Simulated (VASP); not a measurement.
# ZrGeS: electron bands, by element

ZrGeS (space group P4/nmm, No. 129), with a = 3.527 Å and c = 7.799 Å. Calculated in VASP with the r²SCAN functional (8 × 8 × 4 k-points). The size of the dots shows how much of each state lies on each element, as shares of the weight projected on atoms.

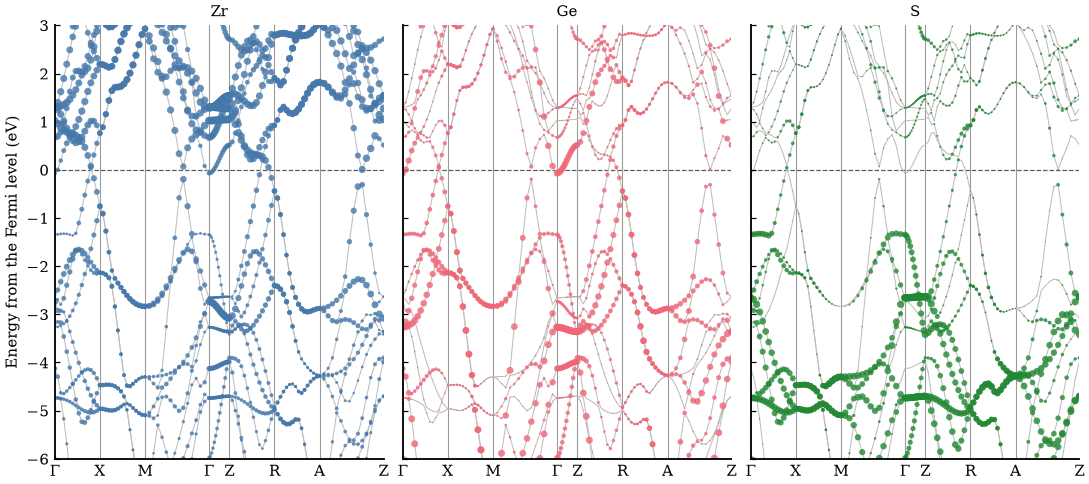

Within 0.3 eV of the Fermi level the states on these lines have 55 % of their weight on Zr, 41 % on Ge and 4 % on S. The run leaves out spin–orbit coupling, which splits some of these bands by up to a few tenths of an eV.

Run time: 3.1 min on 4 MPI ranks of Intel Xeon Platinum 8488C (Sapphire Rapids), shared host (VASP, SCF and bands, r2SCAN, ZrGeS, 6 atoms, k-mesh 8×8×4, cutoff 410 eV).
